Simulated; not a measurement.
# SmIn3: spectral function in the small cell's zone

How much of the parent's band structure survives the superstructure in SmIn3? Spin–orbit coupling is left out of the bands unless a step names it.

Main program and level: unnamed code; DFT, LDA+U, plane-wave PAW, default files, scalar-relativistic.

In doubt: a part-filled 4f shell, where there is one, can sit in one of many states, so energies may not be the lowest and differences between runs may mislead; derivatives with an open 4f shell can jump between states, which bears on forces and vibrations.

## Step 1: The structure

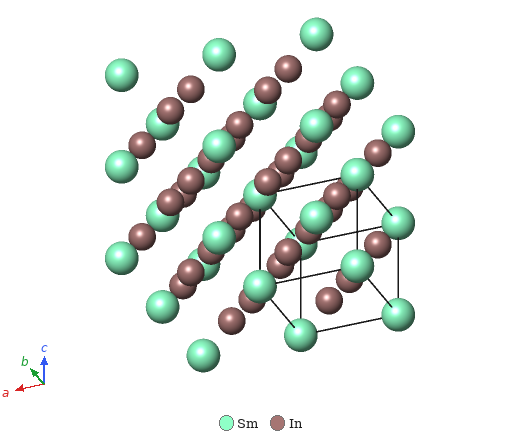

Start, viewed from a free direction; samarium green, indium brown. 2×2×2 cells are drawn. Some periodic images of atoms are drawn too.

## Step 2: Unfolding onto the small cell

The supercell folds the bands of 4 small cells together. Projecting each state on the small cell's wave vectors undoes that and gives the initial-state part of what angle-resolved photoemission maps, without matrix elements.

File input.yaml:

```yaml
crystal:
  lattice:
    - [4.62, 0.0, 0.0]
    - [0.0, 4.62, 0.0]
    - [0.0, 0.0, 4.62]
  atoms:
    - { symbol: Sm, position: [0.0, 0.0, 0.0], spin: 5.0 }
    - { symbol: In, position: [0.5, 0.5, 0.0] }
    - { symbol: In, position: [0.5, 0.0, 0.5] }
    - { symbol: In, position: [0.0, 0.5, 0.5] }
magnetization:
  spin_polarized: true
kpoints:
  mp_grid: { grid: [8, 8, 8] }
  band_path:
    path:
      - [[0.0, 0.0, 0.0], [0.0, 0.5, 0.0], [0.5, 0.5, 0.0], [0.0, 0.0, 0.0], [0.5, 0.5, 0.5], [0.0, 0.5, 0.0]]
      - [[0.5, 0.5, 0.5], [0.5, 0.5, 0.0]]
    npoints: 8
scf:
  occupations: { method: fermi_dirac, width: 0.05 }
  n_extra_bands: 10
hamiltonian:
  xc: lda
  pseudopotentials: { kind: paw }
  hubbard: [{ species: Sm, l: f, u_eff: 6 }]
output:
  forces: true
  stress: true
  dos:
    projected: true
    de: 0.05
    e_range: [-30, 12]
    nscf_kmesh: { grid: [10, 10, 10] }
  fatbands: true
  eigenstates:
    kpoints:
      - [0.0, 0.0, 0.0]
      - [0.0, 0.08333333, 0.0]
      - [0.0, 0.16666667, 0.0]
      - [0.0, 0.25, 0.0]
      - [0.0, 0.33333333, 0.0]
      - [0.0, 0.41666667, 0.0]
      # [... 44 more points ...]
      - [0.16666667, 0.0, 0.0]
      - [0.08333333, 0.0, 0.0]
    e_range: [-9.0, 4.0]
    unfold: { supercell_matrix: [[-1, 1, 1], [1, -1, 1], [1, 1, -1]] }
```

The run is started by

```console
> dft run input.yaml --threads 4 --pin off --max-ram 10240MiB --backend cpu --events-out ev --progress --plain --runs-dir out
```

Numbers of over 12 decimals in the logs are rounded to 6 here.

The log of the run:

```text
Sm: projections on atomic orbitals take those of the free atom [Kr 4d10] 4f6 5s2 5p6 5d0 6s2, of charge +0.00 (hamiltonian.pseudopotentials.projection_atoms); the dataset's partial waves leave at most 1.0e-3 of an orbital's norm unspanned inside its sphere
In: projections on atomic orbitals take those of the free atom [Kr] 4d10 5s2 5p1, of charge +0.00 (hamiltonian.pseudopotentials.projection_atoms); the dataset's partial waves leave at most 3.8e-6 of an orbital's norm unspanned inside its sphere
scf.n_extra_bands = 10 over 28 filled bands (N_el = 55.0): the run solves 38 bands
Engine: dft, x86_64-unknown-linux-gnu
Pseudopotentials: kind: paw
Pseudopotential: Sm, paw, valence charge 16, recommended cutoff 420 eV (normal), Sm.paw
Pseudopotential: In, paw, valence charge 13, recommended cutoff 420 eV (normal), In.paw
Functional definition: SPW92
  exchange = slater_x
  correlation = pw_c
Crystal: 4 atoms, lattice volume = 98.611 Å³
Basis set: ecut = 420 eV, 1935 PW (Γ)
Bands: 40, of which v1, the nominal top of the filled ones, is band 28 counted from 1 (27 counted from 0)
Symmetry: 48 space group operations
Space group: Pm-3m (ITA 221), of the structure as read, at distance tolerance 4.6e-5 Å
Magnetic group: BNS 221.92 (UNI 1594), of the structure as read, at distance tolerance 4.6e-5 Å
k-points: 35 of 512
Non-local potential: Sm, projectors of the file, l = 0: 3, l = 1: 2, l = 2: 2, l = 3: 3
Non-local potential: In, projectors of the file, l = 0: 2, l = 1: 2, l = 2: 2, l = 3: 2
PAW form: soft (Blöchl's): semilocal exchange-correlation on the pseudo side does not see the compensation charge
PAW frozen core: Sm, regenerated for the run's functional, and the local potential with it (the file was generated under x = pbe(κ = 0.804, μ = 0.219515), c = pbe(β = 0.066725))
PAW frozen core: In, regenerated for the run's functional, and the local potential with it (the file was generated under x = pbe(κ = 0.804, μ = 0.219515), c = pbe(β = 0.066725))
PAW one-centre angular grid: Sm, 590 points (default); XC on 64 Gauss nodes
PAW one-centre angular grid: In, 590 points (default); XC on 64 Gauss nodes
Initial density: superposition of atomic densities (chi_scale 0.1, normalization cell, long waves kept (reshape's long-wave potential 0.00 eV rms))
Initial wavefunctions: pseudopotential atomic-orbital guess
Functional: x = slater, c = lda
SCF iter   1: F=—  HF=-24422.259814 eV  |F-HF|=—  |Δ(HF+E_count)|=         —  Δρ=2.66e-2 (↑2.66e-2 ↓2.30e-2)  dr2=7.23e0  dr2_m=1.88e-2  M=5.334 μB ∫|m|=5.478 μB  β_m=0.30  ethr=3.10e-3  ⟨swp⟩=6.3  Hψ=12568  notcnv=0  defer=21
preconditioner: auto → Kerker (q_TF=auto, 2.475 Å⁻¹)  [metal: Δε(μ)=0.009 eV  Ē_g=13.527 eV  σ=0.050 eV  W_gap=0.04  n_scr=26 (ndim 8)  ℏωp=27.2 eV  f_vac=0.000  D(μ)=1.42/eV (n_scr^D=6)]
spin=Collinear: Kerker preconditioning applied to the charge; magnetization (m = ρ↑ − ρ↓) channel mixes plain (no charge-response kernel on spin).
SCF iter   2: F=—  HF=-24421.030801 eV  |F-HF|=—  |Δ(HF+E_count)|=    1.23e0  Δρ=1.70e-2 (↑1.70e-2 ↓1.52e-2)  dr2=3.13e0  dr2_m=9.27e-3  M=5.296 μB ∫|m|=5.418 μB  β_m=0.53  ethr=3.10e-3  ⟨swp⟩=3.6  Hψ=5649  notcnv=0
SCF iter   3: F=—  HF=-24420.107139 eV  |F-HF|=—  |Δ(HF+E_count)|=   9.24e-1  Δρ=8.27e-3 (↑8.27e-3 ↓5.05e-3)  dr2=2.09e-1  dr2_m=1.36e-2  M=5.123 μB ∫|m|=5.250 μB  β_m=0.76  ethr=3.10e-3  ⟨swp⟩=3.3  Hψ=5815  notcnv=0
SCF iter   4: F=—  HF=-24420.105990 eV  |F-HF|=—  |Δ(HF+E_count)|=   1.15e-3  Δρ=4.13e-3 (↑4.13e-3 ↓2.04e-3)  dr2=8.17e-3  dr2_m=6.90e-3  M=5.118 μB ∫|m|=5.237 μB  β_m=0.76  ethr=3.80e-4  ⟨swp⟩=2.9  Hψ=6512  notcnv=0  defer=1
SCF iter   5: F=—  HF=-24420.156949 eV  |F-HF|=—  |Δ(HF+E_count)|=   5.10e-2  Δρ=4.42e-3 (↑4.42e-3 ↓1.12e-3)  dr2=2.37e-2  dr2_m=6.00e-3  M=5.187 μB ∫|m|=5.309 μB  β_m=0.88  ethr=1.49e-5  ⟨swp⟩=2.5  Hψ=5856  notcnv=0
SCF iter   6: F=—  HF=-24420.189708 eV  |F-HF|=—  |Δ(HF+E_count)|=   3.28e-2  Δρ=1.69e-3 (↑1.69e-3 ↓5.00e-4)  dr2=2.16e-3  dr2_m=6.89e-4  M=5.218 μB ∫|m|=5.339 μB  β_m=0.94  ethr=1.49e-5  ⟨swp⟩=3.0  Hψ=6267  notcnv=0
SCF iter   7: F=—  HF=-24420.211091 eV  |F-HF|=—  |Δ(HF+E_count)|=   2.14e-2  Δρ=2.12e-3 (↑2.12e-3 ↓2.34e-4)  dr2=4.83e-3  dr2_m=1.16e-3  M=5.254 μB ∫|m|=5.373 μB  β_m=0.90  ethr=3.93e-6  ⟨swp⟩=2.0  Hψ=5608  notcnv=0
SCF iter   8: F=—  HF=-24420.218652 eV  |F-HF|=—  |Δ(HF+E_count)|=   7.56e-3  Δρ=1.05e-3 (↑1.05e-3 ↓1.70e-4)  dr2=1.37e-3  dr2_m=3.02e-4  M=5.265 μB ∫|m|=5.383 μB  β_m=0.95  ethr=3.93e-6  ⟨swp⟩=2.2  Hψ=5392  notcnv=0
SCF iter   9: F=—  HF=-24420.225044 eV  |F-HF|=—  |Δ(HF+E_count)|=   6.39e-3  Δρ=2.04e-4 (↑2.04e-4 ↓4.06e-5)  dr2=6.80e-5  dr2_m=1.03e-5  M=5.277 μB ∫|m|=5.394 μB  β_m=0.98  ethr=2.49e-6  ⟨swp⟩=2.2  Hψ=5480  notcnv=0
SCF iter  10: F=—  HF=-24420.226008 eV  |F-HF|=—  |Δ(HF+E_count)|=   9.64e-4  Δρ=1.37e-4 (↑1.37e-4 ↓1.19e-5)  dr2=2.20e-5  dr2_m=4.19e-6  M=5.279 μB ∫|m|=5.396 μB  β_m=0.99  ethr=1.24e-7  ⟨swp⟩=2.0  Hψ=5427  notcnv=0
SCF iter  11: F=—  HF=-24419.688696 eV  |F-HF|=—  |Δ(HF+E_count)|=         —  Δρ=4.30e-2 (↑4.30e-2 ↓3.77e-3)  dr2=2.02e0  dr2_m=4.31e-1  M=5.999 μB ∫|m|=6.047 μB  β_m=0.99  ethr=4.01e-8  ⟨swp⟩=2.1  Hψ=4926  notcnv=0
Mixer restart at iter 11: flushing history
SCF iter  12: F=—  HF=-24421.263426 eV  |F-HF|=—  |Δ(HF+E_count)|=    1.57e0  Δρ=7.53e-3 (↑7.53e-3 ↓3.80e-3)  dr2=1.19e-1  dr2_m=8.64e-3  M=6.137 μB ∫|m|=6.204 μB  β_m=0.89  ethr=4.01e-8  ⟨swp⟩=8.2  Hψ=18320  notcnv=0  defer=1
SCF iter  13: F=—  HF=-24421.007704 eV  |F-HF|=—  |Δ(HF+E_count)|=   2.56e-1  Δρ=1.62e-2 (↑1.62e-2 ↓2.37e-3)  dr2=4.30e-1  dr2_m=4.85e-2  M=6.173 μB ∫|m|=6.243 μB  β_m=0.85  ethr=4.01e-8  ⟨swp⟩=6.6  Hψ=14497  notcnv=0
SCF iter  14: F=—  HF=-24420.935365 eV  |F-HF|=—  |Δ(HF+E_count)|=   7.23e-2  Δρ=1.15e-3 (↑1.09e-3 ↓1.15e-3)  dr2=9.78e-3  dr2_m=3.90e-5  M=6.162 μB ∫|m|=6.235 μB  β_m=0.93  ethr=4.01e-8  ⟨swp⟩=7.0  Hψ=16550  notcnv=0  defer=2
SCF iter  15: F=—  HF=-24420.960392 eV  |F-HF|=—  |Δ(HF+E_count)|=   2.50e-2  Δρ=7.08e-4 (↑7.08e-4 ↓4.58e-4)  dr2=1.59e-3  dr2_m=7.35e-5  M=6.142 μB ∫|m|=6.214 μB  β_m=0.92  ethr=4.01e-8  ⟨swp⟩=4.3  Hψ=9858  notcnv=0
SCF iter  16: F=—  HF=-24420.963608 eV  |F-HF|=—  |Δ(HF+E_count)|=   3.22e-3  Δρ=2.58e-4 (↑2.58e-4 ↓1.00e-4)  dr2=6.10e-5  dr2_m=1.86e-5  M=6.131 μB ∫|m|=6.202 μB  β_m=0.87  ethr=4.01e-8  ⟨swp⟩=3.2  Hψ=5466  notcnv=0
SCF iter  17: F=—  HF=-24420.964150 eV  |F-HF|=—  |Δ(HF+E_count)|=   5.42e-4  Δρ=1.71e-4 (↑1.71e-4 ↓2.20e-5)  dr2=3.23e-5  dr2_m=6.82e-6  M=6.130 μB ∫|m|=6.201 μB  β_m=0.94  ethr=4.01e-8  ⟨swp⟩=3.3  Hψ=5814  notcnv=0
Bands: 38, of which v1, the nominal top of the filled ones, is band 28 counted from 1 (27 counted from 0)
Symmetry: 12 space group operations
k-points: 65 of 512
Initial density: handed on by an earlier stage of this run
SCF iter   1: F=—  HF=-24420.985880 eV  |F-HF|=—  |Δ(HF+E_count)|=         —  Δρ=1.66e-2 (↑1.66e-2 ↓2.03e-4)  dr2=4.45e-2  dr2_m=6.37e-2  M=6.124 μB ∫|m|=6.196 μB  ethr=1.82e-6  ⟨swp⟩=9.9  Hψ=34207  notcnv=0  defer=134
iteration 1: the SCF starts in the orbital order of the open f shells that the search before it chose, by its bands or by converging an SCF in each of two, with that order's moments; the next order that was found lies 14 meV higher
preconditioner: auto → Kerker (q_TF=auto, 2.475 Å⁻¹)  [metal: Δε(μ)=0.014 eV  Ē_g=15.357 eV  σ=0.050 eV  W_gap=0.07  n_scr=26 (ndim 8)  ℏωp=27.2 eV  f_vac=0.000  D(μ)=2.19/eV (n_scr^D=18)]
spin=Collinear: Kerker preconditioning applied to the charge; magnetization (m = ρ↑ − ρ↓) channel mixes plain (no charge-response kernel on spin).
SCF iter   2: F=—  HF=-24420.991565 eV  |F-HF|=—  |Δ(HF+E_count)|=   5.69e-3  Δρ=2.82e-3 (↑2.82e-3 ↓8.51e-4)  dr2=1.32e-2  dr2_m=1.46e-3  M=6.140 μB ∫|m|=6.212 μB  β_m=0.30  ethr=1.82e-6  ⟨swp⟩=3.8  Hψ=15632  notcnv=0
SCF iter   3: F=—  HF=-24420.988731 eV  |F-HF|=—  |Δ(HF+E_count)|=   2.83e-3  Δρ=6.12e-4 (↑4.10e-4 ↓6.12e-4)  dr2=1.53e-3  dr2_m=3.45e-5  M=6.131 μB ∫|m|=6.203 μB  β_m=0.32  ethr=1.82e-6  ⟨swp⟩=2.6  Hψ=10370  notcnv=0  defer=71
SCF iter   4: F=—  HF=-24420.988508 eV  |F-HF|=—  |Δ(HF+E_count)|=   2.23e-4  Δρ=4.23e-4 (↑2.04e-4 ↓4.23e-4)  dr2=5.61e-4  dr2_m=2.56e-5  M=6.129 μB ∫|m|=6.201 μB  β_m=0.66  ethr=1.82e-6  ⟨swp⟩=1.6  Hψ=5188  notcnv=0  defer=73
SCF iter   5: F=—  HF=-24420.988348 eV  |F-HF|=—  |Δ(HF+E_count)|=   1.60e-4  Δρ=1.72e-4 (↑1.72e-4 ↓4.89e-5)  dr2=3.00e-5  dr2_m=6.34e-6  M=6.128 μB ∫|m|=6.200 μB  β_m=0.83  ethr=1.02e-6  ⟨swp⟩=2.2  Hψ=6826  notcnv=0  defer=73
SCF iter   6: F=—  HF=-24420.988347 eV  |F-HF|=—  |Δ(HF+E_count)|=   1.28e-6  Δρ=3.16e-5 (↑3.16e-5 ↓1.30e-5)  dr2=1.68e-6  dr2_m=2.42e-7  M=6.128 μB ∫|m|=6.200 μB  β_m=0.86  ethr=5.46e-8  ⟨swp⟩=2.1  Hψ=7950  notcnv=0  defer=73
SCF iter   7: F=—  HF=-24420.988347 eV  |F-HF|=—  |Δ(HF+E_count)|=  4.95e-10  Δρ=1.72e-5 (↑1.72e-5 ↓4.77e-6)  dr2=4.67e-7  dr2_m=6.66e-8  M=6.128 μB ∫|m|=6.200 μB  β_m=0.93  ethr=3.06e-9  ⟨swp⟩=2.1  Hψ=6721  notcnv=0  defer=73
SCF iter   8: F=-24420.988347 eV  HF=-24420.988347 eV  |F-HF|=5.61e-9  |Δ(HF+E_count)|=   1.94e-8  Δρ=3.67e-6 (↑3.67e-6 ↓1.69e-6)  dr2=1.53e-8  dr2_m=2.72e-9  M=6.128 μB ∫|m|=6.200 μB  ethr=1.82e-10  ⟨swp⟩=5.9  Hψ=22257  notcnv=0
SCF 1 converged in 8 iterations: F = -24420.988347 eV  dr2 = 1.53e-8
  greatest PAW one-centre occupation: 0.990 electrons in one spin orbital (limit 2), on the Sm atom at site 0 (counted from 0), in its partial waves of l = 0
NSCF: frozen V_eff on 50 k-points
NSCF: frozen V_eff on 116 k-points
[...]
SCF converged after 25 iterations (17 of them in the search for the orbital order of the open f shells)
Magnetization: 6.1277 μB (30.5639 up, 24.4361 down)
Absolute magnetization: 6.1956 μB (∫|ρ↑−ρ↓|, with the PAW one-centre terms)
Spin contamination: 0.0496 ħ² per cell (⟨S²⟩ above its minimum at these occupations)
Per-site moments (μB) at R_I (Å): [(5.862261, 1.347569), (0.015966, 1.347569), (0.015966, 1.347569), (0.015966, 1.347569)]
Free energy (F): -24420.988347 eV
Harris-Foulkes:  -24420.988347 eV  (|F-HF|=5.61e-9)
Internal energy: -24420.970173 eV  (E = F + TS)
E sigma→0 (E₀):  -24420.979260 eV
Entropy (-TS):   -0.018174 eV (-4.543 meV/atom)
Fermi energy:    11.865827 eV
--- Per-component energies (eV) ---
  E_band       = -3.435377
  E_kinetic    = 1066.559489
  E_local      = -4432.767424  (includes V_loc(G=0)·N_el)
  E_nonlocal   = 1523.499586
  E_hartree    = 1741.962716
  E_xc         = -817.700512
  E_vxc        = -498.238019  (∫ρ·V_xc dr)
  E_hubbard    = 0.349287  (on-site DFT+U / exact-exchange correction)
  E_vhub       = -17.028071  (the Hubbard potential's part of the band-sum identity)
  E_paw        = -18077.544206  (= ΣΔE_a)
  E_vpaw       = -1129.380067  (= ΣTr[D̂ρ^β])
  E_aug_tail   = 0.000076  (compensation charges beyond the density's cutoff)
  E_ewald      = -5427.172898
  E_core_change = 1.843714  (= ΣΔE_core)
  E_smearing   = -0.018174  (= −TS)
  E_closure    = -0.000000  (closes the sum)
  Σ components = -24420.988347   (vs F -24420.988347, Δ=0.00e0)
--- Forces (eV/Å), atoms counted from 1 ---
  atom   1  Sm    -0.00000000     0.00000000    -0.00000000
  atom   2  In     0.00000000     0.00000000     0.00000000
  atom   3  In     0.00000000    -0.00000000     0.00000000
  atom   4  In     0.00000000     0.00000000     0.00000000
  max |Σ_I F_I| component: 1.40e-28 eV/Å
--- Stress (GPa, compression-positive) ---
       -0.258687      -0.037571       0.037571
       -0.037571      -0.258687       0.037571
        0.037571       0.037571      -0.258687
  P = ⅓ Tr σ = -0.2587 GPa (-2.587 kbar)
--- Band table (eV; the first three rows and the last of 130) ---
  k-point 0 ↑: bands = [... 24 lower, 10.1643, 10.3222, 10.3222, 10.3965, 10.7334, 11.1755, 11.1755, 14.9149, ... 6 higher]
  k-point 1 ↑: bands = [... 24 lower, 10.1808, 10.3437, 10.3467, 10.4019, 10.8507, 11.1445, 11.4960, 14.4836, ... 6 higher]
  k-point 2 ↑: bands = [... 24 lower, 10.2293, 10.3724, 10.4036, 10.4491, 10.8397, 11.0307, 12.2964, 13.2709, ... 6 higher]
  k-point 64 ↓: bands = [... 24 lower, 10.5049, 10.5062, 15.5068, 17.0109, 17.0109, 18.4025, 18.5176, 18.5176, ... 6 higher]
Occupation matrices written to <dir>
```

Run time: 47 s. Hardware: 4 threads of Intel Xeon Platinum 8488C (Sapphire Rapids), shared host; peak memory 1 GiB; 2.9 min of CPU time.

This step gave:

| Item | Value |
| --- | --- |
| free energy | -24420.9883 eV |
| energy at zero smearing | -24420.9793 eV |
| smearing term TS | 0.01817 eV |
| Fermi energy | 11.87 eV |
| magnetization | 6.128 μB |
| absolute magnetization | 6.196 μB |
| site moments | 5.862, 0.01597, 0.01597, 0.01597 μB |
| symmetry operations | 12 |
| pressure | -0.2587 GPa |
| zero of energy | Fermi level |
| share of occupied states in no projected shell | 7.00e-4 of the occupied states in the window |
| DOS at the Fermi level | 1.488 states/eV/cell |

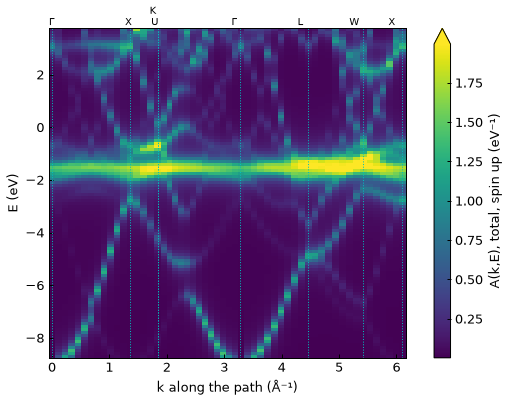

A(k,E), total, spin up over k along the path and E. Zero: Fermi level.

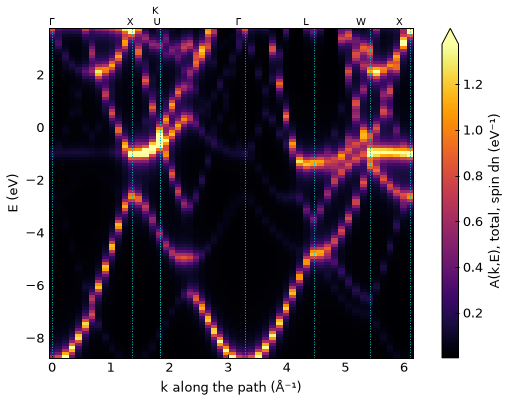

A(k,E), total, spin dn over k along the path and E. Zero: Fermi level.

Electronic bands along the path, in eV, zero at the Fermi level; # counts the bands kept:

```tsv
point	up #10	up #11	up #12	up #13	down #4	down #5	down #6	down #7
Γ	-1.13	-0.69	-0.69	3.05	-1.00	-1.00	-1.00	3.71
X	-1.17	-0.65	-0.49	2.10	-0.98	-0.96	-0.33	2.13
M	-1.35	0.02	0.02	1.45	-3.02	0.35	0.37	1.52
Γ	-1.13	-0.69	-0.69	3.05	-1.00	-1.00	-1.00	3.71
R	-1.49	-1.30	-1.30	-1.27	-3.49	-1.36	-1.36	-1.36
X	-1.17	-0.65	-0.49	2.10	-0.98	-0.96	-0.33	2.13
jump to R	-1.49	-1.30	-1.30	-1.27	-3.49	-1.36	-1.36	-1.36
M	-1.35	0.02	0.02	1.45	-3.02	0.35	0.37	1.52
```

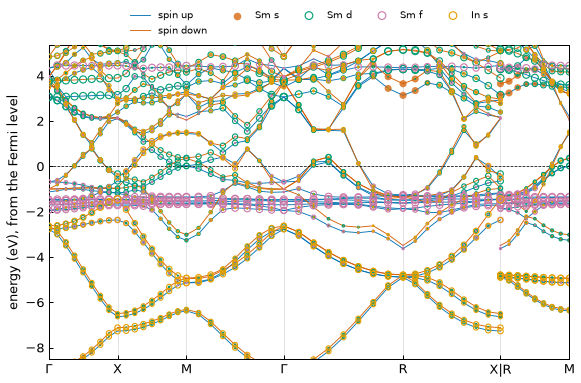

Electronic bands along the path; the two colours are the two spins; dots are coloured as in the legend, and their area grows with the weight.

Peaks of A(k,E) at the labelled points: for each region the eleven nearest the zero at most, each over 6 % of that point's highest, and the highest may be left out; weight and spread sum the levels within three half widths or 0.3 eV, so near peaks share levels. Peaks of the spectral function:

```tsv
point	weight on	E (eV)	A (1/eV)	weight near the peak	rms spread of levels (eV)
Γ	total	-1.54	1.467	1.446	0.261
Γ	total	-0.72	0.534	0.378	0.174
Γ	total	3.06	0.968	0.616	0.136
X	total	-2.7	1.998	1.306	0.071
X	total	-1.54	1.994	2.851	0.362
X	total	-1.02	2.442	2.639	0.304
X	total	3.06	1.615	1.128	0.199
U	total	-4.16	0.937	0.702	0.111
U	total	-1.54	2.143	1.628	0.134
U	total	-0.68	3.655	3.18	0.217
U	total	1.02	0.286	0.11	0.129
U	total	3.14	0.967	0.814	0.211
U	total	3.58	0.646	0.972	0.291
K	total	-4.16	0.937	0.702	0.111
K	total	-1.54	2.143	1.628	0.134
K	total	-0.68	3.655	3.18	0.217
K	total	1.02	0.286	0.11	0.129
K	total	3.14	0.967	0.814	0.211
K	total	3.58	0.646	0.972	0.291
L	total	-4.84	2.288	1.5	0.049
L	total	-3.56	0.817	0.501	0.069
L	total	-1.38	3.255	3.004	0.21
L	total	3.14	0.462	0.5	0.257
L	total	3.64	0.46	0.5	0.257
W	total	-6.56	0.31	0.24	0.215
W	total	-2.36	0.881	0.391	0
W	total	-1.44	3.19	3.607	0.248
W	total	-1.16	3.169	4.055	0.308
W	total	2.14	2.443	1.608	0.094
W	total	2.92	1.723	1.344	0.223
```

The DOS has structure finer than the step of the table below, so its rows give means over 2 eV, whole bins alone (the curve runs from -20.0 to 3.98 eV). Peaks (eV: height): total -18.5: 22.8, -16.6: 21.5, -14.2: 94.8, -1.6: 16.7; Sm 4f -1.6: 14.8; In 5p -1.0: 2.11, 0.4: 1.19, 1.2: 1.52, 2.3: 1.19; In 5s -7.1: 0.524, -4.8: 1.25, 0.4: 0.449, 1.3: 0.593; Sm 5d -4.8: 0.413, -0.7: 1.01, 1.2: 0.724, 3.6: 1.54.

Table of DOS by E, zero at the Fermi level; means over each step; 7 of 9 lines; values in states/eV/cell:

```tsv
E (eV)	total	Sm 4f	In 5p	In 5s	Sm 5d	Sm 6s	Sm 6p
-18	1.50	3.7e-5	0.0426	0.00706	0.00161	7.6e-4	0
-16	1.50	4.4e-5	0.0557	0.0104	0.00219	0.00111	0
-14	15.0	0.00241	0.0294	0.0111	0.0265	0.00462	0.0531
-12	0	0	0	0	0	0	0
-10	6.0e-4	0	3.4e-5	3.2e-4	0	2.4e-4	1.3e-6
-8	0.575	2.6e-4	0.175	0.276	0.0286	0.0782	0.0147
-6	1.01	0.00325	0.332	0.455	0.140	0.0459	0.0219
-4	1.29	0.0243	0.316	0.659	0.242	0.0146	0.0190
-2	4.39	2.85	0.988	0.167	0.293	0.0517	0.0227
0	2.08	0.111	1.09	0.189	0.622	0.0191	0.0178
2	1.96	0.0374	0.954	0.302	0.566	0.0398	0.00681
```

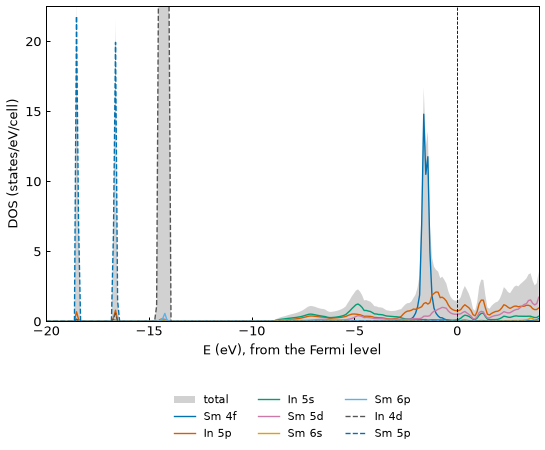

DOS, plotted against E. The peaks of deep states run off the scale.

(Continued in part 2 of 2.)

[Logs are printed without paths, hosts, clocks, repeated set-up lines and the standing remarks that a program may print on its own settings, such as how far it seeks lower states.]

[Hosts, paths, dates, database ids (printed as entryN), source tags and the programs' standing remarks are cut or masked in the printed files.]

[Maps of the electrostatic potential energy from the program leave out the sawtooth potential of an applied field or a dipole correction, so their vacuum need not be flat; work functions include it.]
